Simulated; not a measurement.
# Geometry relaxation of HfSiO$_{4}$ (part 1 of 3)

HfSiO$_{4}$ (P1, 36 atoms in the cell), computed with DFT PBEsol, scalar-relativistic, plane waves, PAW, no spin polarisation.

The structure derives from a Materials Project entry. It belongs to a series of runs on one base structure; here: the perfect supercell shaken and relaxed.

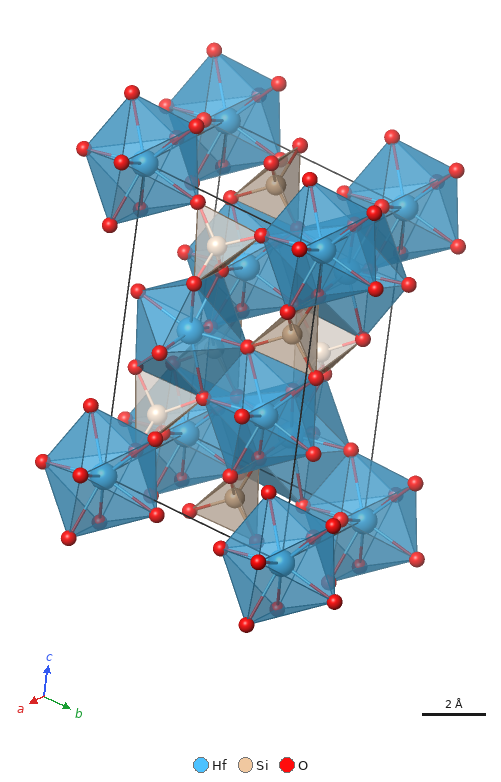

Fig. 1: The structure as given in the input (polyhedral view of the cell of the calculation, seen slightly off an axis; polyhedra are completed across the faces of the cell). An atom can appear more than once, as a periodic image.

Results in brief

| quantity | value |
| --- | --- |
| outcome | converged |
| space group (tolerance 0.01 Å) | P1 (1) → I4₁/amd (141) |
| electrons treated | 324 |
| free energy | −110832.7223 eV |
| Fermi energy | 12.591 eV |
| gap on the k-point mesh | 5.38 eV |
| final volume | 387.71 Å³ |
| largest force (length of the vector) at the end | 0.002 eV/Å |
| final cell | a = 6.582 Å, b = 6.582 Å, c = 10.087 Å, α = 109.04°, β = 109.04°, γ = 90.00° |
| hardware | 8 threads of Arm Neoverse V1, 24 GiB of memory available, shared host |
| wall time | 32 s (CPU time 4.1 min) |
| peak memory | 2.7 GiB |

Spin–orbit coupling is left out, which matters for Hf.

Input file
```yaml
crystal:
  lattice:
    - [0.0, -6.5820233891, 0.0]
    - [-6.5820233891, 0.0, 0.0]
    - [3.2910116945, 3.2910116945, -8.9492009149]
  atoms:
    - { symbol: Hf, position: [0.3303708864, 0.3376150457, 0.6685372389] }
    - { symbol: Hf, position: [1.0045526398, 1.0024396849, -0.0014155935] }
    - { symbol: Hf, position: [0.6659905381, 0.6737097164, 0.332490804] }
    - { symbol: Hf, position: [0.0817788035, 0.5912926137, 0.1686557482] }
    - { symbol: Hf, position: [0.758821752, 0.2600326443, 0.5020346957] }
    - { symbol: Hf, position: [0.4187914078, 0.9102005218, 0.8263124686] }
    - { symbol: Si, position: [0.5706414535, 0.0674835063, 0.154713024] }
    - { symbol: Si, position: [0.250914441, 0.7578574938, 0.5025652943] }
    - { symbol: Si, position: [0.925613243, 0.4097411043, 0.8367644408] }
    - { symbol: Si, position: [0.5056548716, 0.508473923, 0.0019642287] }
    - { symbol: Si, position: [0.1559667264, 0.1549362654, 0.3334623933] }
    - { symbol: Si, position: [0.8396037508, 0.8336054483, 0.6604825552] }
    - { symbol: O, position: [0.4151348481, 0.2233405754, 0.4572418722] }
    - { symbol: O, position: [0.0739739016, 0.8887230413, 0.7788565479] }
    - { symbol: O, position: [0.7517495162, 0.5685340942, 0.1218587019] }
    - { symbol: O, position: [0.647424403, 0.9507768806, 0.2844627166] }
    - { symbol: O, position: [0.3103090725, 0.623653153, 0.6213939669] }
    - { symbol: O, position: [0.965407022, 0.2940560131, 0.9500393087] }
    - { symbol: O, position: [0.6518381354, 0.3333994544, 0.2921648471] }
    - { symbol: O, position: [0.3124631065, 0.996895837, 0.618700658] }
    - { symbol: O, position: [0.9755178974, 0.6600597282, 0.9462399691] }
    - { symbol: O, position: [0.3770583692, 0.5565221595, 0.1241027877] }
    - { symbol: O, position: [0.0502404835, 0.2311001958, 0.4620743053] }
    - { symbol: O, position: [0.7075335218, 0.8920404359, 0.7806540043] }
    - { symbol: O, position: [0.1045179578, 0.290197372, 0.2106381056] }
    - { symbol: O, position: [0.7657146316, 0.9596009083, 0.5457400949] }
    - { symbol: O, position: [0.4254842197, 0.6217470437, 0.8828845803] }
    - { symbol: O, position: [0.341875476, 0.0160233827, 0.0510019185] }
    - { symbol: O, position: [0.0065385492, 0.6930189777, 0.3816198854] }
    - { symbol: O, position: [0.6853951633, 0.3505687556, 0.7097162643] }
    - { symbol: O, position: [0.7014800668, 0.0309436932, 0.0476304] }
    - { symbol: O, position: [0.3722266523, 0.6872768, 0.3763184691] }
    - { symbol: O, position: [0.0395215661, 0.3607299178, 0.7183016228] }
    - { symbol: O, position: [0.4351871946, 0.2510360274, 0.8795201724] }
    - { symbol: O, position: [0.1058011013, 0.9269311141, 0.2163166598] }
    - { symbol: O, position: [0.7816675543, 0.5834408756, 0.5416090519] }
basis:
  ecutwfc: 420
  xc_grid: 2
kpoints:
  mp_grid: { grid: [2, 2, 2], shift: [0.0, 0.0, 0.0] }
hamiltonian:
  xc: pbesol
scf:
  occupations: { method: gaussian, width: 0.02 }
output:
  forces: true
  stress: false
  eigenvalues: true
relax:
  adjacent_minimum: "off"
  f_tol: 0.03
  max_steps: 25
```

Launched with:
```bash
dft run input.yaml --threads 8 --pin off --max-ram 16384MiB --backend cpu --events-out ev --progress --plain --runs-dir out
```

The program's output
```
Engine: dft, aarch64-unknown-linux-gnu
Pseudopotentials: kind: paw
Pseudopotential: Hf, paw, valence charge 26, recommended cutoff 420 eV (normal), Hf.paw
Pseudopotential: Si, paw, valence charge 4, recommended cutoff 420 eV (normal), Si.paw
Pseudopotential: O, paw, valence charge 6, recommended cutoff 420 eV (normal), O.paw
Functional definition: PBEsol
  exchange = pbesol_x
  correlation = pbesol_c
Crystal: 36 atoms, lattice volume = 387.707 Å³
Basis set: ecut = 420 eV, 7565 PW (Γ), exchange–correlation on 90×90×144 points (8 copies of the dense FFT grid, shifted against one another)
Bands: 198, of which v1, the nominal top of the filled ones, is band 162 counted from 1 (161 counted from 0)
Symmetry: 1 space group operations
Space group: P1 (ITA 1), of the structure as read, at distance tolerance 7.3e-5 Å
k-points: 8
Non-local potential: Hf, projectors of the file, l = 0: 3, l = 1: 2, l = 2: 2, l = 3: 3
Non-local potential: Si, projectors of the file, l = 0: 2, l = 1: 2, l = 2: 2
Non-local potential: O, projectors of the file, l = 0: 2, l = 1: 2, l = 2: 1
PAW form: soft (Blöchl's): semilocal exchange-correlation on the pseudo side does not see the compensation charge
PAW frozen core: Hf, regenerated for the run's functional, and the local potential with it (the file was generated under x = pbe(κ = 0.804, μ = 0.2195149727645171), c = pbe(β = 0.06672455060314922))
PAW frozen core: Si, regenerated for the run's functional, and the local potential with it (the file was generated under x = pbe(κ = 0.804, μ = 0.2195149727645171), c = pbe(β = 0.06672455060314922))
PAW frozen core: O, regenerated for the run's functional, and the local potential with it (the file was generated under x = pbe(κ = 0.804, μ = 0.2195149727645171), c = pbe(β = 0.06672455060314922))
PAW one-centre angular grid: Hf, 590 points (default); XC on 64 Gauss nodes
PAW one-centre angular grid: Si, 110 points (default); XC on 64 Gauss nodes
PAW one-centre angular grid: O, 110 points (default); XC on 64 Gauss nodes
Initial density: superposition of atomic densities (neutral atoms: chi_scale 0, normalization atom), corrected by the library's trained network
Initial wavefunctions: pseudopotential atomic-orbital guess
Functional: x = pbesol(κ = 0.804, μ = 0.12345679012345678), c = pbesol(β = 0.046)
SCF iter   1: F=—  HF=-110830.550291 eV  |F-HF|=—  |Δ(HF+E_count)|=         —  Δρ=1.66e-2  dr2=8.84e-1  ethr=1.77e-3  ⟨swp⟩=6.0  Hψ=6219  notcnv=0  defer=46
preconditioner: auto → Resta (q_TF=auto, 2.648 Å⁻¹)  ε∞=4.6  [insulator: Δε(μ)=4.573 eV  Ē_g=17.455 eV  σ=0.020 eV  W_gap=1.00  n_scr=118 (ndim 8)  ℏωp=33.3 eV  f_vac=0.045  D(μ)=0.00/eV (n_scr^D=0)  ε∞_Penn≈4.6]
SCF iter   2: F=—  HF=-110830.311758 eV  |F-HF|=—  |Δ(HF+E_count)|=   2.39e-1  Δρ=2.43e-3  dr2=9.86e-3  ethr=2.73e-4  ⟨swp⟩=2.0  Hψ=2447  notcnv=0  defer=238
SCF iter   3: F=—  HF=-110830.311986 eV  |F-HF|=—  |Δ(HF+E_count)|=   2.28e-4  Δρ=1.27e-3  dr2=3.67e-3  ethr=3.04e-6  ⟨swp⟩=2.0  Hψ=2389  notcnv=0  defer=238
SCF iter   4: F=—  HF=-110830.313126 eV  |F-HF|=—  |Δ(HF+E_count)|=   1.14e-3  Δρ=5.67e-4  dr2=8.30e-4  ethr=1.13e-6  ⟨swp⟩=2.0  Hψ=2642  notcnv=0  defer=238
SCF iter   5: F=—  HF=-110830.312859 eV  |F-HF|=—  |Δ(HF+E_count)|=   2.68e-4  Δρ=1.30e-4  dr2=5.25e-5  ethr=2.56e-7  ⟨swp⟩=2.8  Hψ=2641  notcnv=0  defer=238
SCF iter   6: F=-110830.312876 eV  HF=-110830.312882 eV  |F-HF|=6.31e-6  |Δ(HF+E_count)|=   2.39e-5  Δρ=5.28e-5  dr2=9.72e-6  ethr=6.94e-9  ⟨swp⟩=10.9  Hψ=7253  notcnv=0
SCF 1 converged in 6 iterations: F = -110830.312876 eV  dr2 = 9.72e-6
  greatest PAW one-centre occupation: 0.999 electrons in one spin orbital (limit 2), on the Hf atom at site 1 (counted from 0), in its partial waves of l = 3
relax step   1: F+E_penalty+E_count = -110830.31287612 eV  Δ(F+E_penalty+E_count) = +0.000e0 eV  max|allowed force component| = 8.273e0 eV/Å  Δτ_max = 0.0000 Å  (6 SCF iters, dr2 threshold 2.25e-5 eV, accepted)
Initial density: handed on by an earlier stage of this run
Initial wavefunctions: those handed on with the density
iter 1 solved again at ethr=2.19e-4 eV; its pass at ethr=3.10e-3 eV (dr2=7.09e-1 eV) is discarded
SCF iter   1: F=—  HF=-110832.099223 eV  |F-HF|=—  |Δ(HF+E_count)|=         —  Δρ=1.63e-2  dr2=7.04e-1  ethr=2.19e-4  ⟨swp⟩=1.4  Hψ=5195  notcnv=0  defer=237
preconditioner: auto → Resta (q_TF=auto, 2.648 Å⁻¹)  ε∞=4.6  [insulator: Δε(μ)=5.124 eV  Ē_g=17.556 eV  σ=0.020 eV  W_gap=1.00  n_scr=118 (ndim 8)  ℏωp=33.3 eV  f_vac=0.041  D(μ)=0.00/eV (n_scr^D=0)  ε∞_Penn≈4.6]
SCF iter   2: F=—  HF=-110831.923148 eV  |F-HF|=—  |Δ(HF+E_count)|=   1.76e-1  Δρ=7.34e-3  dr2=1.18e-1  ethr=2.17e-4  ⟨swp⟩=3.1  Hψ=2675  notcnv=0  defer=237
SCF iter   3: F=—  HF=-110831.895428 eV  |F-HF|=—  |Δ(HF+E_count)|=   2.77e-2  Δρ=2.52e-3  dr2=1.49e-2  ethr=3.65e-5  ⟨swp⟩=3.6  Hψ=2700  notcnv=0  defer=237
SCF iter   4: F=—  HF=-110831.892892 eV  |F-HF|=—  |Δ(HF+E_count)|=   2.54e-3  Δρ=7.41e-4  dr2=1.81e-3  ethr=4.60e-6  ⟨swp⟩=2.0  Hψ=2598  notcnv=0  defer=237
SCF iter   5: F=—  HF=-110831.892789 eV  |F-HF|=—  |Δ(HF+E_count)|=   1.02e-4  Δρ=1.86e-4  dr2=1.67e-4  ethr=5.58e-7  ⟨swp⟩=2.0  Hψ=2545  notcnv=0  defer=237
SCF iter   6: F=—  HF=-110831.892748 eV  |F-HF|=—  |Δ(HF+E_count)|=   4.15e-5  Δρ=1.04e-4  dr2=4.72e-5  ethr=3.09e-8  ⟨swp⟩=10.9  Hψ=8196  notcnv=0
SCF iter   7: F=-110831.892747 eV  HF=-110831.892750 eV  |F-HF|=3.03e-6  |Δ(HF+E_count)|=   2.07e-6  Δρ=4.55e-5  dr2=9.13e-6  ethr=1.46e-8  ⟨swp⟩=6.0  Hψ=5498  notcnv=0
SCF 2 converged in 7 iterations: F = -110831.892747 eV  dr2 = 9.13e-6
  greatest PAW one-centre occupation: 0.999 electrons in one spin orbital (limit 2), on the Hf atom at site 5 (counted from 0), in its partial waves of l = 3
relax step   2: F+E_penalty+E_count = -110831.89274675 eV  Δ(F+E_penalty+E_count) = -1.580e0 eV  max|allowed force component| = 5.168e0 eV/Å  Δτ_max = 0.1117 Å  (7 SCF iters, dr2 threshold 1.00e-4 eV, accepted)
SCF iter   1: F=—  HF=-110832.881556 eV  |F-HF|=—  |Δ(HF+E_count)|=         —  Δρ=1.29e-2  dr2=5.01e-1  ethr=1.56e-3  ⟨swp⟩=4.0  Hψ=3394  notcnv=0  defer=238
preconditioner: auto → Resta (q_TF=auto, 2.648 Å⁻¹)  ε∞=4.6  [insulator: Δε(μ)=5.271 eV  Ē_g=17.563 eV  σ=0.020 eV  W_gap=1.00  n_scr=118 (ndim 8)  ℏωp=33.3 eV  f_vac=0.042  D(μ)=0.00/eV (n_scr^D=0)  ε∞_Penn≈4.6]
SCF iter   2: F=—  HF=-110832.749634 eV  |F-HF|=—  |Δ(HF+E_count)|=   1.32e-1  Δρ=5.87e-3  dr2=1.05e-1  ethr=1.55e-4  ⟨swp⟩=3.2  Hψ=3001  notcnv=0  defer=241
SCF iter   3: F=—  HF=-110832.723599 eV  |F-HF|=—  |Δ(HF+E_count)|=   2.60e-2  Δρ=2.14e-3  dr2=1.32e-2  ethr=3.24e-5  ⟨swp⟩=3.9  Hψ=2700  notcnv=0  defer=242
SCF iter   4: F=—  HF=-110832.720718 eV  |F-HF|=—  |Δ(HF+E_count)|=   2.88e-3  Δρ=5.99e-4  dr2=1.65e-3  ethr=4.06e-6  ⟨swp⟩=2.4  Hψ=2502  notcnv=0  defer=239
SCF iter   5: F=—  HF=-110832.720564 eV  |F-HF|=—  |Δ(HF+E_count)|=   1.54e-4  Δρ=1.81e-4  dr2=1.65e-4  ethr=5.10e-7  ⟨swp⟩=2.0  Hψ=2677  notcnv=0  defer=239
SCF iter   6: F=-110832.720503 eV  HF=-110832.720538 eV  |F-HF|=3.58e-5  |Δ(HF+E_count)|=   2.53e-5  Δρ=9.92e-5  dr2=4.09e-5  ethr=3.09e-8  ⟨swp⟩=11.0  Hψ=8314  notcnv=0
SCF 3 converged in 6 iterations: F = -110832.720503 eV  dr2 = 4.09e-5
  greatest PAW one-centre occupation: 0.999 electrons in one spin orbital (limit 2), on the Hf atom at site 4 (counted from 0), in its partial waves of l = 3
relax step   3: F+E_penalty+E_count = -110832.72050270 eV  Δ(F+E_penalty+E_count) = -8.278e-1 eV  max|allowed force component| = 9.172e-2 eV/Å  Δτ_max = 0.1108 Å  (6 SCF iters, dr2 threshold 1.00e-4 eV, accepted)
SCF iter   1: F=—  HF=-110832.723276 eV  |F-HF|=—  |Δ(HF+E_count)|=         —  Δρ=7.66e-4  dr2=1.75e-3  ethr=6.61e-6  ⟨swp⟩=2.0  Hψ=3038  notcnv=0  defer=239
preconditioner: auto → Resta (q_TF=auto, 2.648 Å⁻¹)  ε∞=4.6  [insulator: Δε(μ)=5.380 eV  Ē_g=17.553 eV  σ=0.020 eV  W_gap=1.00  n_scr=118 (ndim 8)  ℏωp=33.3 eV  f_vac=0.040  D(μ)=0.00/eV (n_scr^D=0)  ε∞_Penn≈4.6]
SCF iter   2: F=—  HF=-110832.722835 eV  |F-HF|=—  |Δ(HF+E_count)|=   4.41e-4  Δρ=3.58e-4  dr2=3.63e-4  ethr=5.39e-7  ⟨swp⟩=2.4  Hψ=3009  notcnv=0  defer=239
SCF iter   3: F=—  HF=-110832.722751 eV  |F-HF|=—  |Δ(HF+E_count)|=   8.39e-5  Δρ=1.07e-4  dr2=3.92e-5  ethr=1.12e-7  ⟨swp⟩=2.0  Hψ=2541  notcnv=0  defer=239
SCF iter   4: F=—  HF=-110832.722257 eV  |F-HF|=—  |Δ(HF+E_count)|=   4.94e-4  Δρ=4.04e-5  dr2=6.37e-6  ethr=1.21e-8  ⟨swp⟩=2.0  Hψ=2641  notcnv=0  defer=239
SCF iter   5: F=—  HF=-110832.722256 eV  |F-HF|=—  |Δ(HF+E_count)|=   1.07e-6  Δρ=1.63e-5  dr2=1.02e-6  ethr=1.97e-9  ⟨swp⟩=2.1  Hψ=2613  notcnv=0  defer=239
SCF iter   6: F=—  HF=-110832.722256 eV  |F-HF|=—  |Δ(HF+E_count)|=   7.76e-8  Δρ=6.88e-6  dr2=1.97e-7  ethr=3.13e-10  ⟨swp⟩=2.0  Hψ=2426  notcnv=0  defer=239
SCF iter   7: F=-110832.722256 eV  HF=-110832.722256 eV  |F-HF|=7.86e-10  |Δ(HF+E_count)|=   4.66e-8  Δρ=1.79e-6  dr2=1.47e-8  ethr=3.09e-11  ⟨swp⟩=9.6  Hψ=6607  notcnv=0
SCF 4 converged in 7 iterations: F = -110832.722256 eV  dr2 = 1.47e-8
relax step   4: F+E_penalty+E_count = -110832.72225580 eV  Δ(F+E_penalty+E_count) = -1.753e-3 eV  max|allowed force component| = 1.552e-3 eV/Å  Δτ_max = 0.0070 Å  (7 SCF iters, accepted)
```

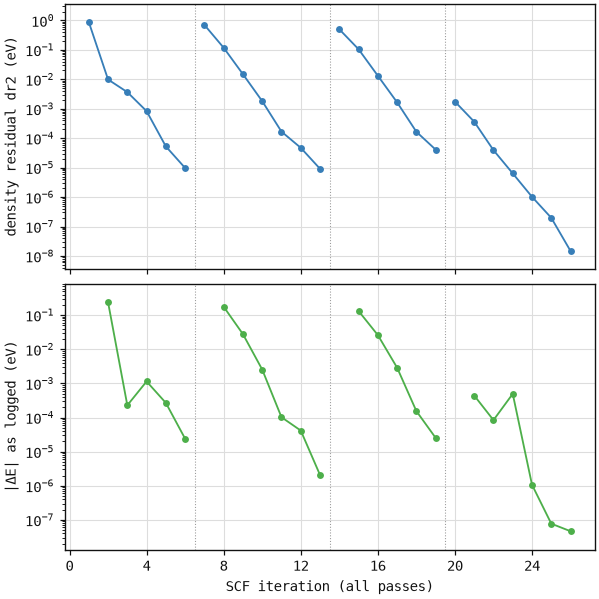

Fig. 2: Convergence of the self-consistent field: density residual dr2 and size of the energy change against the SCF iteration. The dotted lines part the SCF passes of the relaxation: geometry steps, rejected trials and re-solves on a re-selected basis. The passes take 6, 7, 6 and 7 iterations.

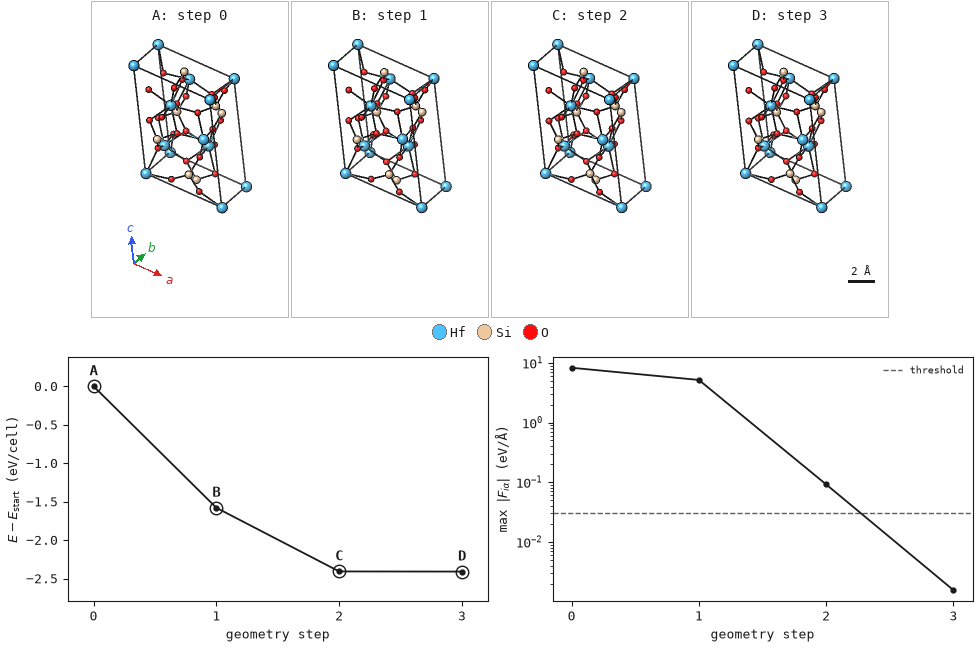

Fig. 3: Frames of the relaxation (ball-and-stick view of the cell of the calculation, seen slightly off an axis) above the curves, on which the letters mark them (the first geometry is step 0 here and step 1 in the log).
